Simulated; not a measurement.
## La2Si3: geometry relaxation

La2Si3 (Imm2, 5 atoms in the cell), computed with DFT r2SCAN, scalar-relativistic, plane waves, PAW, no spin polarisation.

The structure derives from a Materials Project entry. It belongs to a series of runs on one base structure; here: volume 25.228 Å³/atom.

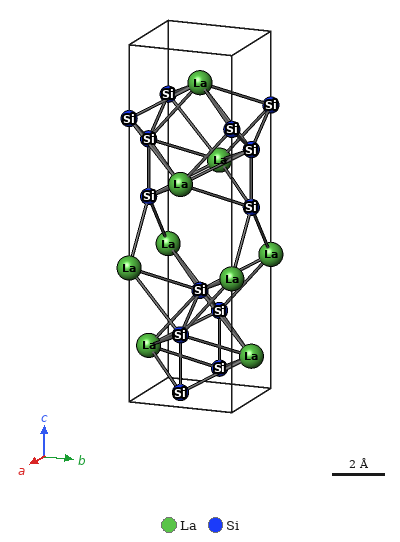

*The starting structure (ball-and-stick view of the cell 2 times as large as that of the calculation, set on its symmetry axes, seen slightly off an axis).*

Near neighbours in the crystal (not all of them lie inside the picture): La has 8 Si at 3.13 to 3.30 Å; La has 10 Si at 3.17 to 3.27 Å; Si has 6 La at 3.13 to 3.19 Å and 1 Si at 2.33 Å; Si has 6 La at 3.18 to 3.27 Å and 2 Si at 2.40 Å; Si has 6 La at 3.17 to 3.30 Å and 3 Si at 2.33 to 2.40 Å.

## Key numbers

- outcome: converged
- space group (tolerance 0.01 Å): Imm2 (44)
- electrons treated: 34
- free energy: −14450.0767 eV
- Fermi energy: 9.578 eV
- gap on the k-point mesh: none (metallic)
- pressure: 0.00 GPa
- final volume: 126.14 Å³
- largest force (length of the vector) at the end: 0.003 eV/Å
- final cell: a = 7.805 Å, b = 7.805 Å, c = 7.805 Å, α = 150.16°, β = 147.67°, γ = 44.57°
- hardware: 4 threads of Intel Xeon @ 2.50GHz (Skylake/Cascade Lake), 32 GiB of memory available, shared host
- wall time: 2.6 min (CPU time 9.9 min)
- peak memory: 1.1 GiB

## Input file
```yaml
crystal:
  lattice:
    - [-2.009636172, 2.1721332981, 7.2241842212]
    - [2.009636172, -2.1721332981, 7.2241842212]
    - [2.009636172, 2.1721332981, -7.2241842212]
  atoms:
    - { symbol: La, position: [0.6250989505, 0.6250989505, 0.0] }
    - { symbol: La, position: [0.8760433964, 0.3760433964, 0.5] }
    - { symbol: Si, position: [0.4588715833, 0.9588715833, 0.5] }
    - { symbol: Si, position: [0.2065745793, 0.2065745793, 0.0] }
    - { symbol: Si, position: [0.2974124904, 0.7974124904, 0.5] }
basis:
  ecutwfc: 500
  ecutrho_ratio: 4
kpoints:
  mp_grid: { grid: [10, 10, 10] }
hamiltonian:
  xc: r2scan
scf:
  occupations: { method: gaussian, width: 0.05 }
output:
  forces: true
  stress: true
  eigenvalues: true
relax:
  f_tol: 0.01
  max_steps: 40
  cell: { stress_tol: 0.1, fix: [volume] }
```

Launched with:
```bash
dft run input.yaml --threads 4 --pin off --max-ram 8192MiB --backend cpu --events-out ev --progress --plain --runs-dir out
```

## The program's output
```
basis.fft_grid_basis auto: the FFT boxes are laid along the combinations [[1, 0, 1], [0, 1, 1], [0, 0, 1]] of the cell's own vectors, 4.344, 4.019 and 7.807 Å long. The dense box has 32×30×60 points. Along the cell's own vectors, as sized, it would have 60×60×60, 3.75 times as many. Of the 4 symmetry operations that the crystal satisfies within crystal.symmetry.tolerance (time reversal apart; of a slab, those that keep its plane) the dense box along the cell's own vectors carries 4, and the one as laid loses 3 of those. basis.fft_grid_basis: typed keeps the cell's own vectors: state it where this run's energies or levels are differenced outside the engine with another run's, or held beside a run that keeps those vectors.
Engine: dft, x86_64-unknown-linux-gnu
Pseudopotentials: kind: paw
Pseudopotential: La, paw, valence charge 11, recommended cutoff 500 eV (meta_gga), La.paw
Pseudopotential: Si, paw, valence charge 4, recommended cutoff 500 eV (meta_gga), Si.paw
Functional definition: r2SCAN
  parameter k0 = 0.174
  parameter k1 = 0.065
  parameter a1 = 4.9479
  exchange = r2scan_x(k0 = k0, k1 = k1, a1 = a1)
  correlation = r2scan_c
Crystal: 5 atoms, lattice volume = 126.140 Å³
Basis set: ecut = 500 eV, 3195 PW (Γ), FFT grids on a1+a3, a2+a3, a3, exchange–correlation on 128×120×240 points (64 copies of the dense FFT grid, shifted against one another)
Bands: 22, of which v1, the nominal top of the filled ones, is band 17 counted from 1 (16 counted from 0)
Symmetry: 4 space group operations
Space group: Imm2 (ITA 44), of the structure as read, at distance tolerance 5.0e-5 Å
k-points: 171 of 1000 (time reversal used)
Non-local potential: La, projectors of the file, l = 0: 3, l = 1: 2, l = 2: 2, l = 3: 3
Non-local potential: Si, projectors of the file, l = 0: 2, l = 1: 2, l = 2: 2
PAW form: soft (Blöchl's): semilocal exchange-correlation on the pseudo side does not see the compensation charge
PAW frozen core: La, regenerated for the run's functional (the file was generated under x = pbe(κ = 0.804, μ = 0.2195149727645171), c = pbe(β = 0.06672455060314922))
PAW frozen core: Si, regenerated for the run's functional (the file was generated under x = pbe(κ = 0.804, μ = 0.2195149727645171), c = pbe(β = 0.06672455060314922))
PAW one-centre angular grid: La, 974 points (default); XC on 160 Gauss nodes
PAW one-centre angular grid: Si, 302 points (default); XC on 160 Gauss nodes
Initial density: superposition of atomic densities (neutral atoms: chi_scale 0, normalization atom), corrected by the library's trained network
Initial wavefunctions: pseudopotential atomic-orbital guess
Functional: x = r2scan, c = r2scan; τ floored in thin density (d = 2e-4 eV/Å³)
SCF iter   1: F=—  HF=-14449.975075 eV  |F-HF|=—  |Δ(HF+E_count)|=         —  Δρ=7.90e-3  dr2=1.63e-1  dr2_τ=2.13e-2  ethr=1.77e-3  ⟨swp⟩=6.8  Hψ=22339  notcnv=0
preconditioner: auto → Kerker (q_TF=auto, 2.193 Å⁻¹)  [metal: Δε(μ)=0.005 eV  Ē_g=10.732 eV  σ=0.050 eV  W_gap=0.05  n_scr=24 (ndim 8)  ℏωp=18.1 eV  f_vac=0.000  D(μ)=1.82/eV (n_scr^D=6)]
SCF iter   2: F=—  HF=-14450.083722 eV  |F-HF|=—  |Δ(HF+E_count)|=   1.09e-1  Δρ=4.62e-3  dr2=5.67e-2  dr2_τ=5.76e-4  ethr=4.80e-4  ⟨swp⟩=3.4  Hψ=9145  notcnv=0  defer=121
SCF iter   3: F=—  HF=-14450.076063 eV  |F-HF|=—  |Δ(HF+E_count)|=   7.66e-3  Δρ=8.78e-4  dr2=1.47e-3  dr2_τ=8.69e-5  ethr=1.67e-4  ⟨swp⟩=5.3  Hψ=8524  notcnv=0  defer=122
SCF iter   4: F=—  HF=-14450.076522 eV  |F-HF|=—  |Δ(HF+E_count)|=   4.60e-4  Δρ=3.95e-4  dr2=3.07e-4  dr2_τ=5.65e-6  ethr=4.32e-6  ⟨swp⟩=3.9  Hψ=7633  notcnv=0  defer=120
SCF iter   5: F=—  HF=-14450.076642 eV  |F-HF|=—  |Δ(HF+E_count)|=   1.19e-4  Δρ=1.67e-4  dr2=7.29e-5  dr2_τ=5.22e-7  ethr=9.03e-7  ⟨swp⟩=2.6  Hψ=5533  notcnv=0  defer=120
SCF iter   6: F=—  HF=-14450.076660 eV  |F-HF|=—  |Δ(HF+E_count)|=   1.78e-5  Δρ=3.70e-5  dr2=3.40e-6  dr2_τ=5.93e-8  ethr=2.14e-7  ⟨swp⟩=2.1  Hψ=5078  notcnv=0  defer=120
SCF iter   7: F=—  HF=-14450.076661 eV  |F-HF|=—  |Δ(HF+E_count)|=   1.45e-6  Δρ=1.06e-5  dr2=2.76e-7  dr2_τ=2.38e-9  ethr=1.00e-8  ⟨swp⟩=2.4  Hψ=6053  notcnv=0  defer=120
SCF iter   8: F=-14450.076661 eV  HF=-14450.076661 eV  |F-HF|=1.58e-9  |Δ(HF+E_count)|=   1.73e-7  Δρ=2.59e-6  dr2=1.81e-8  dr2_τ=2.30e-10  ethr=2.94e-10  ⟨swp⟩=12.7  Hψ=21390  notcnv=0
SCF 1 converged in 8 iterations: F = -14450.076661 eV  dr2 = 1.81e-8
  greatest PAW one-centre occupation: 0.966 electrons in one spin orbital (limit 2), on the La atom at site 1 (counted from 0), in its partial waves of l = 0
relax step   1: F+E_penalty+E_count = -14450.07666120 eV  Δ(F+E_penalty+E_count) = +0.000e0 eV  max|allowed force component| = 1.457e-2 eV/Å  Δτ_max = 0.0000 Å  P = -0.009 GPa  Ω = 126.140 Å³  fix = [volume]  reactions: volume -0.009 GPa  (8 SCF iters, dr2 threshold 1.00e-7 eV, accepted)
Basis set: ecut = 500 eV, 3203 PW (Γ), FFT grids on a1+a3, a2+a3, a3, exchange–correlation on 128×120×240 points (64 copies of the dense FFT grid, shifted against one another)
Initial density: handed on by an earlier stage of this run
Initial wavefunctions: those handed on with the density
iter 1 solved again at ethr=8.85e-7 eV; its pass at ethr=3.10e-3 eV (dr2=3.01e-4 eV) is discarded
SCF iter   1: F=—  HF=-14450.076445 eV  |F-HF|=—  |Δ(HF+E_count)|=         —  Δρ=2.12e-4  dr2=2.98e-4  dr2_τ=7.05e-5  ethr=8.85e-7  ⟨swp⟩=1.7  Hψ=27076  notcnv=0
preconditioner: auto → Kerker (q_TF=auto, 2.193 Å⁻¹)  [metal: Δε(μ)=0.007 eV  Ē_g=10.654 eV  σ=0.050 eV  W_gap=0.07  n_scr=24 (ndim 8)  ℏωp=18.1 eV  f_vac=0.000  D(μ)=1.75/eV (n_scr^D=6)]
SCF iter   2: F=—  HF=-14450.076676 eV  |F-HF|=—  |Δ(HF+E_count)|=   2.31e-4  Δρ=1.19e-4  dr2=1.11e-4  dr2_τ=2.94e-7  ethr=8.76e-7  ⟨swp⟩=2.8  Hψ=6837  notcnv=0
SCF iter   3: F=—  HF=-14450.076657 eV  |F-HF|=—  |Δ(HF+E_count)|=   1.86e-5  Δρ=3.05e-5  dr2=3.00e-6  dr2_τ=8.81e-8  ethr=3.27e-7  ⟨swp⟩=2.0  Hψ=4781  notcnv=0
SCF iter   4: F=—  HF=-14450.076656 eV  |F-HF|=—  |Δ(HF+E_count)|=   1.74e-6  Δρ=1.62e-5  dr2=9.87e-7  dr2_τ=8.16e-9  ethr=8.83e-9  ⟨swp⟩=2.6  Hψ=5708  notcnv=0
SCF iter   5: F=—  HF=-14450.076656 eV  |F-HF|=—  |Δ(HF+E_count)|=   2.26e-8  Δρ=4.15e-6  dr2=4.04e-8  dr2_τ=6.34e-10  ethr=2.90e-9  ⟨swp⟩=2.6  Hψ=5831  notcnv=0
SCF iter   6: F=-14450.076656 eV  HF=-14450.076656 eV  |F-HF|=1.69e-10  |Δ(HF+E_count)|=   1.49e-8  Δρ=9.61e-7  dr2=2.54e-9  dr2_τ=6.02e-11  ethr=3.90e-11  ⟨swp⟩=7.1  Hψ=18931  notcnv=0
SCF 2 converged in 6 iterations: F = -14450.076656 eV  dr2 = 2.54e-9
relax step   2: F+E_penalty+E_count = -14450.07665562 eV  Δ(F+E_penalty+E_count) = +5.577e-6 eV  max|allowed force component| = 1.651e-2 eV/Å  Δτ_max = 0.0036 Å  P = +0.010 GPa  Ω = 126.140 Å³  energy of the carried Pulay correction = +3.233e-16 eV  fix = [volume]  (6 SCF iters, dr2 threshold 1.33e-8 eV, rejected (line search))
iter 1 solved again at ethr=3.54e-7 eV; its pass at ethr=3.10e-3 eV (dr2=1.20e-4 eV) is discarded
SCF iter   1: F=—  HF=-14450.076608 eV  |F-HF|=—  |Δ(HF+E_count)|=         —  Δρ=1.33e-4  dr2=1.19e-4  dr2_τ=2.72e-5  ethr=3.54e-7  ⟨swp⟩=1.7  Hψ=26989  notcnv=0
preconditioner: auto → Kerker (q_TF=auto, 2.193 Å⁻¹)  [metal: Δε(μ)=0.010 eV  Ē_g=10.652 eV  σ=0.050 eV  W_gap=0.11  n_scr=24 (ndim 8)  ℏωp=18.1 eV  f_vac=0.000  D(μ)=1.77/eV (n_scr^D=6)]
SCF iter   2: F=—  HF=-14450.076696 eV  |F-HF|=—  |Δ(HF+E_count)|=   8.80e-5  Δρ=7.41e-5  dr2=4.37e-5  dr2_τ=1.15e-7  ethr=3.49e-7  ⟨swp⟩=2.7  Hψ=6811  notcnv=0
SCF iter   3: F=—  HF=-14450.076689 eV  |F-HF|=—  |Δ(HF+E_count)|=   7.18e-6  Δρ=1.87e-5  dr2=1.15e-6  dr2_τ=3.25e-8  ethr=1.29e-7  ⟨swp⟩=2.0  Hψ=4760  notcnv=0
SCF iter   4: F=—  HF=-14450.076688 eV  |F-HF|=—  |Δ(HF+E_count)|=   5.64e-7  Δρ=9.60e-6  dr2=3.64e-7  dr2_τ=2.85e-9  ethr=3.38e-9  ⟨swp⟩=2.7  Hψ=5700  notcnv=0
SCF iter   5: F=—  HF=-14450.076688 eV  |F-HF|=—  |Δ(HF+E_count)|=   4.63e-9  Δρ=2.51e-6  dr2=1.46e-8  dr2_τ=2.23e-10  ethr=1.07e-9  ⟨swp⟩=2.6  Hψ=5816  notcnv=0
SCF iter   6: F=—  HF=-14450.076688 eV  |F-HF|=—  |Δ(HF+E_count)|=   5.73e-9  Δρ=5.86e-7  dr2=9.30e-10  dr2_τ=2.05e-11  ethr=4.30e-11  ⟨swp⟩=2.2  Hψ=5577  notcnv=0
SCF iter   7: F=-14450.076688 eV  HF=-14450.076688 eV  |F-HF|=3.82e-11  |Δ(HF+E_count)|=  4.62e-10  Δρ=2.01e-7  dr2=7.31e-11  dr2_τ=2.77e-12  ethr=1.00e-12  ⟨swp⟩=5.3  Hψ=14909  notcnv=0
SCF 3 converged in 7 iterations: F = -14450.076688 eV  dr2 = 7.31e-11
relax step   3: F+E_penalty+E_count = -14450.07668845 eV  Δ(F+E_penalty+E_count) = -2.726e-5 eV  max|allowed force component| = 3.454e-3 eV/Å  Δτ_max = 0.0015 Å  P = +0.002 GPa  Ω = 126.140 Å³  energy of the carried Pulay correction = +4.703e-17 eV  fix = [volume]  reactions: volume +0.002 GPa  (7 SCF iters, accepted)
Initial wavefunctions: pseudopotential atomic-orbital guess (no wavefunctions were taken with the density)
iter 1 solved again at ethr=2.06e-6 eV; its pass at ethr=3.10e-3 eV (dr2=6.99e-4 eV) is discarded
SCF iter   1: F=—  HF=-14450.076688 eV  |F-HF|=—  |Δ(HF+E_count)|=         —  Δρ=1.87e-6  dr2=9.58e-9  dr2_τ=2.60e-10  ethr=2.06e-6  ⟨swp⟩=3.0  Hψ=31042  notcnv=0
eigensolver tolerance schedule: the retry pair's looser diagonalisation over-reported the residual by 72932.53 of it (diagonalisation noise at an unbounded share of the residual, at the tolerance the schedule requests for it); recorded, not acted on — ethr = c·dr2/N_el stays at c = 1.0e-1
preconditioner: auto → Kerker (q_TF=auto, 2.193 Å⁻¹)  [metal: Δε(μ)=0.005 eV  Ē_g=10.653 eV  σ=0.050 eV  W_gap=0.05  n_scr=24 (ndim 8)  ℏωp=18.1 eV  f_vac=0.000  D(μ)=1.77/eV (n_scr^D=6)]
SCF iter   2: F=—  HF=-14450.076688 eV  |F-HF|=—  |Δ(HF+E_count)|=   7.59e-8  Δρ=8.42e-7  dr2=2.12e-9  dr2_τ=1.85e-10  ethr=2.82e-11  ⟨swp⟩=3.7  Hψ=10424  notcnv=0
SCF iter   3: F=—  HF=-14450.076688 eV  |F-HF|=—  |Δ(HF+E_count)|=  1.35e-10  Δρ=5.86e-7  dr2=9.14e-10  dr2_τ=2.69e-11  ethr=6.24e-12  ⟨swp⟩=1.0  Hψ=3762  notcnv=0
SCF iter   4: F=-14450.076688 eV  HF=-14450.076688 eV  |F-HF|=0.00e0  |Δ(HF+E_count)|=  2.07e-10  Δρ=1.01e-7  dr2=2.16e-11  dr2_τ=6.34e-13  ethr=1.00e-12  ⟨swp⟩=6.2  Hψ=18625  notcnv=0
SCF 4 converged in 4 iterations: F = -14450.076688 eV  dr2 = 2.16e-11
relax step   4: F+E_penalty+E_count = -14450.07668842 eV  Δ(F+E_penalty+E_count) = +3.270e-8 eV  max|allowed force component| = 3.455e-3 eV/Å  Δτ_max = 0.0000 Å  P = +0.002 GPa  Ω = 126.140 Å³  fix = [volume]  reactions: volume +0.002 GPa  stress off target by 6.73e-3 GPa on what of the cell is left free  SCF on the basis re-selected at this cell (its energy is not comparable with the rows above)  (4 SCF iters)
```

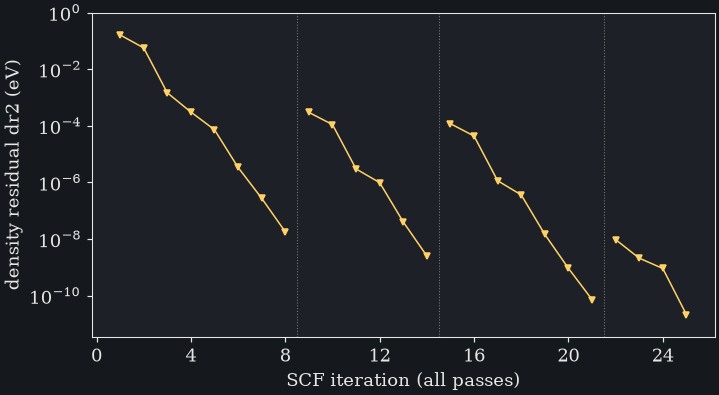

*Convergence of the self-consistent field: density residual dr2 against the SCF iteration. The dotted lines part the SCF passes of the relaxation: geometry steps, rejected trials and re-solves on a re-selected basis.*

The passes take 8, 6, 7 and 4 iterations.

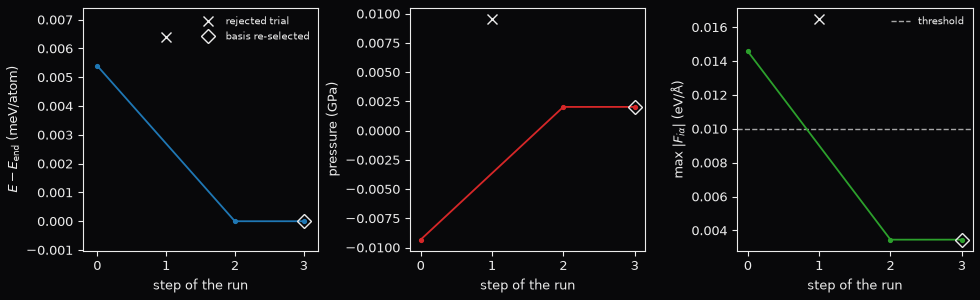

*Progress of the relaxation, step by step (the first geometry is step 0 here and step 1 in the log).*

After 2 geometry steps the energy has fallen by next to nothing (0.0 meV per atom). The largest force component goes from 0.015 to 0.0035 eV/Å. Pressure: −0.01 GPa at the start and 0.00 GPa at the end. The line search rejected the trial step at point 1 (counted from 0) and went back. The atoms keep their places relative to the cell (all moves are under 0.005 Å). The space group stays Imm2 (No. 44). A last SCF at the same geometry on a re-selected plane-wave basis shifts the energy by next to nothing (0.0 meV per atom).

```
basis re-selected at this cell: Δ(F+E_penalty+E_count) = +3.270e-8 eV, ΔP = +0.000 GPa vs the last step (what re-selecting the basis moved, of the pressure what is left beyond the Pulay correction that the steps carried, after the strain that the cell walked since its last selection, with what the two solves' SCF thresholds leave and, on support functions, any second-order correction that the steps lacked; it is no measure of the basis error at this ecutwfc). This SCF's stress stands 6.73e-3 GPa from its target on what of the cell is left free (relax.cell.stress_tol is 1.00e-1 GPa) and its largest allowed force component is 3.46e-3 eV/Å (relax.f_tol is 1.00e-2 eV/Å): within both
SCF converged after 4 iterations
Free energy (F): -14450.076688 eV
Harris-Foulkes:  -14450.076688 eV  (|F-HF|=0.00e0)
Internal energy: -14450.074481 eV  (E = F + TS)
E sigma→0 (E₀):  -14450.075585 eV
Entropy (-TS):   -0.002207 eV (-0.441 meV/atom)
Fermi energy:    9.577626 eV
--- Per-component energies (eV) ---
  E_band       = -83.350961
  E_kinetic    = 504.689272
  E_local      = -789.404897  (includes V_loc(G=0)·N_el)
  E_nonlocal   = 262.140016
  E_hartree    = 260.106324
  E_xc         = -419.550159
  E_vxc        = -470.487493  (∫ρ·V_xc dr)
  E_paw        = -12433.112381  (= ΣΔE_a)
  E_vpaw       = -132.379898  (= ΣTr[D̂ρ^β])
  E_aug_tail   = 0.000014  (compensation charges beyond the density's cutoff)
  E_vtau       = 21.879357  (kinetic-family band-sum trace: ∫τ·v_τ [+ j·A + Jᵃ·Aᵃ] dr)
  E_ewald      = -1834.850396
  E_core_change = -0.092274  (= ΣΔE_core)
  E_smearing   = -0.002207  (= −TS)
  E_closure    = -0.000000  (closes the sum)
  Σ components = -14450.076688   (vs F -14450.076688, Δ=0.00e0)
--- Forces (eV/Å), atoms counted from 1 ---
  atom   1  La     0.00000000     0.00000000    -0.00073712
  atom   2  La    -0.00000000    -0.00000000     0.00097160
  atom   3  Si     0.00000000    -0.00000000    -0.00345553
  atom   4  Si    -0.00000000     0.00000000     0.00057384
  atom   5  Si     0.00000000    -0.00000000     0.00264697
  max |Σ_I F_I| component: 2.52e-7 eV/Å
--- Stress (GPa, compression-positive) ---
        0.001463       0.000000      -0.000000
        0.000000       0.008757       0.000000
       -0.000000       0.000000      -0.004125
  P = ⅓ Tr σ = 0.0020 GPa (0.020 kbar)
--- Band table (eV; the first three rows and the last of 171) ---
  k-point 0: bands = ["-24.2328", "-23.8868", "-7.7941", "-7.5509", "-7.2951", "-7.1950", "-7.1690", "-7.0142", "-1.2964", "1.7390", "4.3018", "6.7559", "7.2375", "8.0003", "8.4281", "9.2202", "9.3162", "9.7896", "10.8712", "11.0206", "11.2716", "11.4626"]
  k-point 1: bands = ["-24.2283", "-23.8822", "-7.7681", "-7.5758", "-7.3457", "-7.2356", "-7.1628", "-7.0667", "-1.1100", "1.8104", "4.3475", "6.1480", "7.0826", "8.0391", "8.6761", "9.1787", "9.3356", "9.6851", "10.5736", "10.7704", "11.2352", "11.4357"]
  k-point 2: bands = ["-24.2167", "-23.8703", "-7.7032", "-7.6346", "-7.4669", "-7.3150", "-7.2036", "-7.1459", "-0.6714", "1.8964", "4.2070", "5.6589", "6.6250", "7.8886", "8.1673", "8.9126", "9.6975", "10.0679", "10.4581", "10.6558", "11.0301", "11.6144"]
  k-point 170: bands = ["-24.2316", "-23.8882", "-7.6408", "-7.5597", "-7.3507", "-7.3020", "-7.1850", "-7.0067", "-1.1105", "1.2776", "5.3152", "6.7660", "6.7866", "7.1557", "8.2967", "9.0510", "9.2351", "9.4834", "11.1141", "11.3663", "11.6014", "11.6227"]
--- Relaxed structure (3 steps of the walk, 2 accepted, 1 SCFs on fresh bases) ---
  F+E_penalty+E_count = -14450.07668842 eV   max|allowed force component| = 3.455e-3 eV/Å   (the final SCF, on the basis selected at the relaxed cell)
  cell:  # Å, volume = 126.1400 Å³
    - [-2.0095040850910135, 2.1729885483177185, 7.221815575535502]
    - [2.0095040850910135, -2.1729885483177185, 7.221815575535502]
    - [2.0095040850910135, 2.1729885483177185, -7.221815575535502]
  atoms:
    - { symbol: La, position: [0.6252054372565878, 0.6252054372565878, 0.0] }
    - { symbol: La, position: [0.8760040311224293, 0.37600403112242947, 0.5] }
    - { symbol: Si, position: [0.45882719044331577, 0.9588271904433158, 0.5] }
    - { symbol: Si, position: [0.20656697133981158, 0.20656697133981158, 0.0] }
    - { symbol: Si, position: [0.2973973697378554, 0.7973973697378554, 0.5] }
```

## Trajectory as extended XYZ (Å, eV, eV/Å), 4 frames, from step=1 to step=4
```
5
Lattice="-2.0096 2.1721 7.2242 2.0096 -2.1721 7.2242 2.0096 2.1721 -7.2242" Properties=species:S:1:pos:R:3:forces:R:3 step=1 energy=-14450.07666 pressure_GPa=-0.01
La    0.0000    0.0000    9.0317    0.0000   0.0000   0.0109
La    0.0000    2.1721    5.4332    0.0000   0.0000  -0.0040
Si    2.0096    0.0000    6.6299    0.0000   0.0000  -0.0146
Si    0.0000    0.0000    2.9847    0.0000   0.0000   0.0044
Si    2.0096    0.0000    4.2971    0.0000   0.0000   0.0033
5
Lattice="-2.0095 2.1735 7.2204 2.0095 -2.1735 7.2204 2.0095 2.1735 -7.2204" Properties=species:S:1:pos:R:3:forces:R:3 step=2 energy=-14450.07666 pressure_GPa=0.01 accepted=F
La    0.0000    0.0000    9.0306    0.0000   0.0000  -0.0165
La    0.0000    2.1735    5.4282    0.0000   0.0000   0.0127
Si    2.0095    0.0000    6.6261    0.0000   0.0000  -0.0045
Si    0.0000    0.0000    2.9826    0.0000   0.0000  -0.0004
Si    2.0095    0.0000    4.2944    0.0000   0.0000   0.0088
5
Lattice="-2.0095 2.1730 7.2218 2.0095 -2.1730 7.2218 2.0095 2.1730 -7.2218" Properties=species:S:1:pos:R:3:forces:R:3 step=3 energy=-14450.07669 pressure_GPa=0.00
La    0.0000    0.0000    9.0302    0.0000   0.0000  -0.0007
La    0.0000    2.1730    5.4309    0.0000   0.0000   0.0010
Si    2.0095    0.0000    6.6271    0.0000   0.0000  -0.0035
Si    0.0000    0.0000    2.9836    0.0000   0.0000   0.0006
Si    2.0095    0.0000    4.2955    0.0000   0.0000   0.0026
5
Lattice="-2.0095 2.1730 7.2218 2.0095 -2.1730 7.2218 2.0095 2.1730 -7.2218" Properties=species:S:1:pos:R:3:forces:R:3 step=4 energy=-14450.07669 pressure_GPa=0.00
La    0.0000    0.0000    9.0302    0.0000   0.0000  -0.0007
La    0.0000    2.1730    5.4309    0.0000   0.0000   0.0010
Si    2.0095    0.0000    6.6271    0.0000   0.0000  -0.0035
Si    0.0000    0.0000    2.9836    0.0000   0.0000   0.0006
Si    2.0095    0.0000    4.2955    0.0000   0.0000   0.0026
```
